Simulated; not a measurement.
**Run report: I, single-point calculation**

System: I (C2/m, 1 atom in the cell).
Method: DFT PBE, scalar-relativistic, plane waves, PAW; levels and slopes on a dense k mesh at the converged density, no spin polarisation.

The structure derives from a Materials Project entry. Figures and captions count atoms from 1; the log counts them from 0 in places.

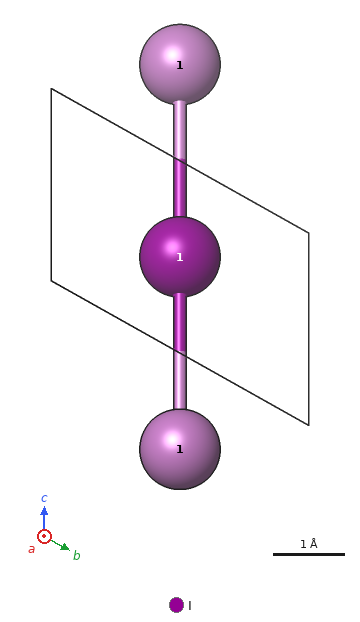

**Figure 1.** The structure (ball-and-stick view of the cell of the calculation, along the a axis; neighbours outside the cell are drawn fainter; atoms are numbered from 1 in the order of the input).

Input:
```yaml
crystal:
  lattice:
    - [2.53834658, -3.70662494, 0.0]
    - [2.53834658, 3.70662494, 0.0]
    - [-1.62087484, 0.0, 2.3810978]
  atoms:
    - { symbol: I, position: [0.5, 0.5, 0.5] }
basis:
  ecutwfc: 420
kpoints:
  mp_grid: { grid: [12, 12, 16] }
hamiltonian:
  xc: pbe
scf:
  occupations: { method: gaussian, width: 0.05 }
output:
  forces: true
  eigenvalues: true
  eigenstates:
    nscf_kmesh: { grid: [12, 12, 18] }
    top_band: c6
    de_dk: true
    localisation: false
  stress: true
checkpoint:
  write: ck
  compress: false
  write_wavefunctions: false
  write_every: 100000
```

Launched with:
```bash
dft run input.yaml --threads 1 --pin off --max-ram 3072MiB --backend cpu --events-out ev --progress --plain --runs-dir out
```

Log:
```
Engine: dft, aarch64-unknown-linux-gnu
Pseudopotentials: kind: paw
Pseudopotential: I, paw, valence charge 17, recommended cutoff 420 eV (normal), I.paw
Functional definition: PBE
  parameter kappa = 0.804
  parameter beta = 0.06672455060314922
  exchange = pbe_x(kappa = kappa, mu = beta*pi^2/3)
  correlation = pbe_c(beta = beta)
Crystal: 1 atoms, lattice volume = 44.806 Å³
Basis set: ecut = 420 eV, 871 PW (Γ), exchange–correlation on 64×64×40 points (8 copies of the dense FFT grid, shifted against one another)
Bands: 13, of which v1, the nominal top of the filled ones, is band 9 counted from 1 (8 counted from 0)
Symmetry: 4 space group operations
Space group: C2/m (ITA 12), of the structure as read, at distance tolerance 3.6e-5 Å
k-points: 632 of 2304
Non-local potential: I, projectors of the file, l = 0: 2, l = 1: 2, l = 2: 2, l = 3: 2
PAW form: soft (Blöchl's): semilocal exchange-correlation on the pseudo side does not see the compensation charge
PAW one-centre angular grid: I, 590 points (default); XC on 64 Gauss nodes
Initial density: superposition of atomic densities (neutral atoms: chi_scale 0, normalization atom), corrected by the library's trained network
Initial wavefunctions: pseudopotential atomic-orbital guess
Functional: x = pbe(κ = 0.804, μ = 0.2195149727645171), c = pbe(β = 0.06672455060314922)
SCF iter   1: F=—  HF=-7512.787807 eV  |F-HF|=—  |Δ(HF+E_count)|=         —  Δρ=3.75e-3  dr2=8.75e-3  ethr=1.77e-3  ⟨swp⟩=6.2  Hψ=55990  notcnv=0
preconditioner: auto → none  [metal: Δε(μ)=0.028 eV  Ē_g=13.085 eV  σ=0.050 eV  W_gap=0.30  n_scr=6 (ndim 8)  ℏωp=14.7 eV  f_vac=0.129  D(μ)=0.65/eV (n_scr^D=0)  sad-step TF]
SCF iter   2: F=—  HF=-7512.785563 eV  |F-HF|=—  |Δ(HF+E_count)|=   2.24e-3  Δρ=2.18e-3  dr2=3.42e-3  ethr=5.15e-5  ⟨swp⟩=1.8  Hψ=14571  notcnv=0
SCF iter   3: F=—  HF=-7512.784415 eV  |F-HF|=—  |Δ(HF+E_count)|=   1.15e-3  Δρ=5.23e-4  dr2=1.26e-4  ethr=2.01e-5  ⟨swp⟩=2.0  Hψ=12780  notcnv=0
SCF iter   4: F=—  HF=-7512.784358 eV  |F-HF|=—  |Δ(HF+E_count)|=   5.65e-5  Δρ=1.27e-4  dr2=9.75e-6  ethr=7.38e-7  ⟨swp⟩=2.0  Hψ=13343  notcnv=0
SCF iter   5: F=—  HF=-7512.784366 eV  |F-HF|=—  |Δ(HF+E_count)|=   7.26e-6  Δρ=6.31e-5  dr2=1.99e-6  ethr=5.73e-8  ⟨swp⟩=2.0  Hψ=13304  notcnv=0
SCF iter   6: F=—  HF=-7512.784365 eV  |F-HF|=—  |Δ(HF+E_count)|=   9.20e-7  Δρ=2.21e-5  dr2=1.84e-7  ethr=1.17e-8  ⟨swp⟩=1.8  Hψ=8932  notcnv=0  defer=12
SCF iter   7: F=—  HF=-7512.784365 eV  |F-HF|=—  |Δ(HF+E_count)|=   1.02e-7  Δρ=2.74e-6  dr2=2.45e-9  ethr=1.08e-9  ⟨swp⟩=2.0  Hψ=13283  notcnv=0  defer=13
SCF iter   8: F=—  HF=-7512.784365 eV  |F-HF|=—  |Δ(HF+E_count)|=  6.57e-10  Δρ=5.56e-7  dr2=9.53e-11  ethr=1.44e-11  ⟨swp⟩=2.5  Hψ=11630  notcnv=0  defer=13
SCF iter   9: F=-7512.784365 eV  HF=-7512.784365 eV  |F-HF|=9.09e-13  |Δ(HF+E_count)|=  2.09e-11  Δρ=1.31e-8  dr2=1.01e-13  ethr=1.00e-12  ⟨swp⟩=9.0  Hψ=45635  notcnv=0
SCF 1 converged in 9 iterations: F = -7512.784365 eV  dr2 = 1.01e-13
  greatest PAW one-centre occupation: 0.999 electrons in one spin orbital (limit 2), on the I atom at site 0 (counted from 0), in its partial waves of l = 2
```

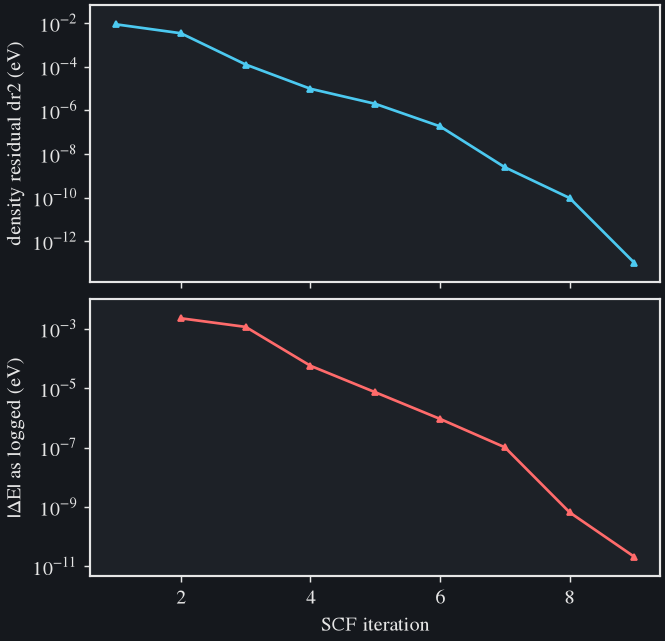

**Figure 2.** Convergence of the self-consistent field: density residual dr2 and size of the energy change against the SCF iteration. The residual falls at every step.

```
NSCF: frozen V_eff on 710 k-points
SCF converged after 9 iterations
Free energy (F): -7512.784365 eV
Harris-Foulkes:  -7512.784365 eV  (|F-HF|=9.09e-13)
Internal energy: -7512.783462 eV  (E = F + TS)
E sigma→0 (E₀):  -7512.783914 eV
Entropy (-TS):   -0.000902 eV (-0.902 meV/atom)
Fermi energy:    4.326370 eV
--- Per-component energies (eV) ---
  E_band       = -407.949462
  E_kinetic    = 188.444278
  E_local      = -2126.802228  (includes V_loc(G=0)·N_el)
  E_nonlocal   = -91.761644
  E_hartree    = 1082.164025
  E_xc         = -127.693278
  E_vxc        = -128.025733  (∫ρ·V_xc dr)
  E_paw        = -4814.879301  (= ΣΔE_a)
  E_vpaw       = -414.132173  (= ΣTr[D̂ρ^β])
  E_aug_tail   = -0.000006  (compensation charges beyond the density's cutoff)
  E_ewald      = -1622.255308
  E_smearing   = -0.000902  (= −TS)
  E_closure    = 0.000000  (closes the sum)
  Σ components = -7512.784365   (vs F -7512.784365, Δ=0.00e0)
--- Forces (eV/Å), atoms counted from 1 ---
  atom   1  I      0.00000000     0.00000000     0.00000000
  max |Σ_I F_I| component: 0.00e0 eV/Å
--- Stress (GPa, compression-positive) ---
        0.946715       0.000000      -1.251896
        0.000000       0.773520       0.000000
       -1.251896       0.000000       1.912028
  P = ⅓ Tr σ = 1.2108 GPa (12.108 kbar)
--- Band table (eV; the first three rows and the last of 632) ---
  k-point 0: bands = ["-40.6505", "-40.5020", "-40.4429", "-40.1769", "-40.1745", "-9.1993", "2.8343", "2.8345", "8.3376", "8.7309", "12.2752", "12.5919", "15.0768"]
  k-point 1: bands = ["-40.6465", "-40.5030", "-40.4439", "-40.1769", "-40.1743", "-9.1271", "2.8072", "2.8775", "7.6851", "8.9193", "12.4172", "12.4755", "15.4270"]
  k-point 2: bands = ["-40.6353", "-40.5060", "-40.4469", "-40.1766", "-40.1740", "-8.9125", "2.7525", "3.0025", "6.2462", "9.4329", "12.2863", "12.8465", "16.3067"]
  k-point 631: bands = ["-40.5463", "-40.5291", "-40.4699", "-40.1746", "-40.1711", "-6.1850", "-1.0979", "3.4257", "4.1995", "9.5453", "10.6332", "16.1024", "16.1452"]
--- Fermi surface from the table of eigenstates, both spin states counted (twice the sheets' area in a run without spin) ---
  How far the three rows differ hints at the mesh's error and does not bound it.
  reading                E - E_F (eV)   area (Å⁻²)  resistivity times mean free path along x, y, z (Ω·m²), under one mean free path over the surface
  by tetrahedra               -0.1354       20.031  2.3015e-15  1.9824e-14  1.4432e-15
  by the states' slopes       -0.1144       20.697  2.2056e-15  1.6711e-14  1.3519e-15
  on every second point       -0.0967       17.920  2.9009e-15  2.5568e-14  1.6941e-15
```

Results in brief:

| quantity | value |
| --- | --- |
| outcome | converged |
| space group (tolerance 0.01 Å) | C2/m (12) |
| electrons treated | 17 |
| free energy | −7512.7844 eV |
| Fermi energy | 4.326 eV |
| pressure | 1.21 GPa |
| largest force (length of the vector) | under 0.001 eV/Å |
| hardware | 1 thread of Arm Neoverse V1, 24 GiB of memory available, shared host |
| wall time | 44 s |
| peak memory | 0.56 GiB |

Remarks:

The cell holds an odd number of electrons but the run has no spin polarisation, so it comes out as a metal.
